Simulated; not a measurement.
Consider Cr2SBr2O (model structure), space group Pmm2.

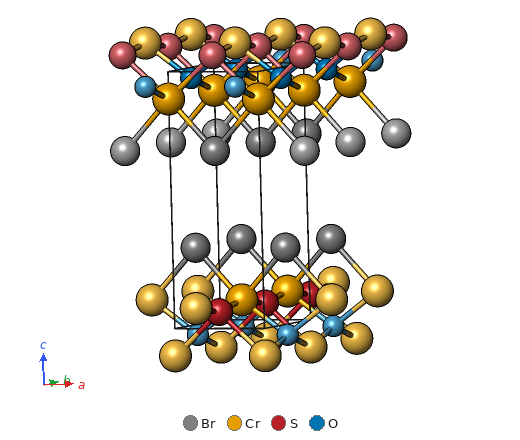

The structure (bromine grey, chromium orange, sulfur red, oxygen blue). 1×2×1 cells are drawn. Some periodic images of atoms are drawn too.

```xyz
6
Lattice="3.4019 0.0000 0.0000 0.0000 4.4701 0.0000 0.0000 0.0000 9.0928" Properties=species:S:1:pos:R:3 pbc="T T T"
Br    1.7009    0.0000    6.2870
Br    0.0000    2.2350    2.7082
Cr    0.0000    0.0000    8.1259
Cr    1.7009    2.2350    0.8630
S     1.7009    0.0000    0.5817
O     0.0000    2.2350    8.7128
```

Level of theory: DFT, PBE, plane-wave PAW, default files, scalar-relativistic, independent-particle optical response without local fields. Run with response mesh 7×6×3, line width 0.15 eV, cutoff 420 eV, Gaussian occupations, smearing width 0.02 eV, geometry relaxed, collinear spin, starting moments 0 0 3 -3 0 0 μB. The run is spin-polarised. Excitons and phonon-assisted transitions are missing, and so are local fields; PBE gaps are as a rule too small, which pulls the onset down and ε∞ up.

In doubt: warnings of the run leave room for a lower electronic state, so energies may not be the lowest and differences between runs may mislead.

Q: Predict the Im ε against photon energy.

Light drives vertical transitions, so the absorption sets in only above the least direct gap, 0.59 eV, apart from the broadening. The most distinct maxima of the Im ε (E ∥ x) lie at 1.8, 3.6 and 10.4 eV, the highest at 3.6 eV. It passes 3 % of its top at 0.85 eV.

The Im ε has structure finer than the step of the table below, so its rows give means over 1 eV, whole bins alone (the curve runs from 0 to 30 eV). Peaks (eV: height): E ∥ x 1.8: 5.49, 3.6: 9.58, 10.4: 4.42; E ∥ y 0.8: 9.20, 1.9: 6.47, 3.6: 6.18, 10.8: 3.41; E ∥ z 1.9: 2.80, 3.5: 7.23, 5.0: 6.27, 10.4: 4.43.

Table of Im ε by photon energy; means over each step:

| photon energy (eV) | E ∥ x | E ∥ y | E ∥ z |
| --- | --- | --- | --- |
| 1 | 1.23 | 6.31 | 0.111 |
| 2 | 4.42 | 5.20 | 1.76 |
| 3 | 6.50 | 5.22 | 3.85 |
| 4 | 7.17 | 4.95 | 5.99 |
| 5 | 5.84 | 2.81 | 5.83 |
| 6 | 3.43 | 2.22 | 3.50 |
| 7 | 2.30 | 1.95 | 2.45 |
| 8 | 1.95 | 2.13 | 2.24 |
| 9 | 2.74 | 2.68 | 2.91 |
| 10 | 3.58 | 3.06 | 3.77 |
| 11 | 3.98 | 3.24 | 3.71 |
| 12 | 2.89 | 3.23 | 3.04 |
| 13 | 2.11 | 2.71 | 2.23 |
| 14 | 1.71 | 2.00 | 1.93 |
| 15 | 1.32 | 1.56 | 1.35 |
| 16 | 0.968 | 1.25 | 1.02 |
| 17 | 0.727 | 1.05 | 0.836 |
| 18 | 0.599 | 0.801 | 0.653 |
| 19 | 0.520 | 0.575 | 0.473 |
| 20 | 0.417 | 0.478 | 0.397 |
| 21 | 0.332 | 0.408 | 0.358 |
| 22 | 0.284 | 0.341 | 0.319 |
| 23 | 0.270 | 0.297 | 0.307 |
| 24 | 0.239 | 0.268 | 0.245 |
| 25 | 0.233 | 0.249 | 0.227 |
| 26 | 0.212 | 0.224 | 0.215 |
| 27 | 0.192 | 0.199 | 0.183 |
| 28 | 0.187 | 0.175 | 0.162 |
| 29 | 0.154 | 0.142 | 0.152 |

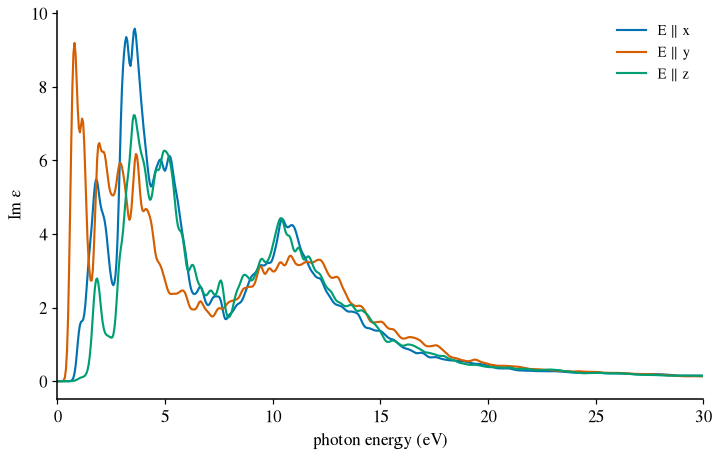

Im ε, plotted against photon energy.

Measured cost: 12 min on 2 threads of Arm Neoverse V2, shared host (SCF and optical response, PBE, spin-polarised, Cr2SBr2O, 6 atoms, k-mesh 7×5×3, cutoff 420 eV, dense mesh 7×6×3).

[Logs are printed without paths, hosts, clocks, repeated set-up lines and the standing remarks that a program may print on its own settings, such as how far it seeks lower states.]

[Hosts, paths, dates, database ids (printed as entryN), source tags and the programs' standing remarks are cut or masked in the printed files.]
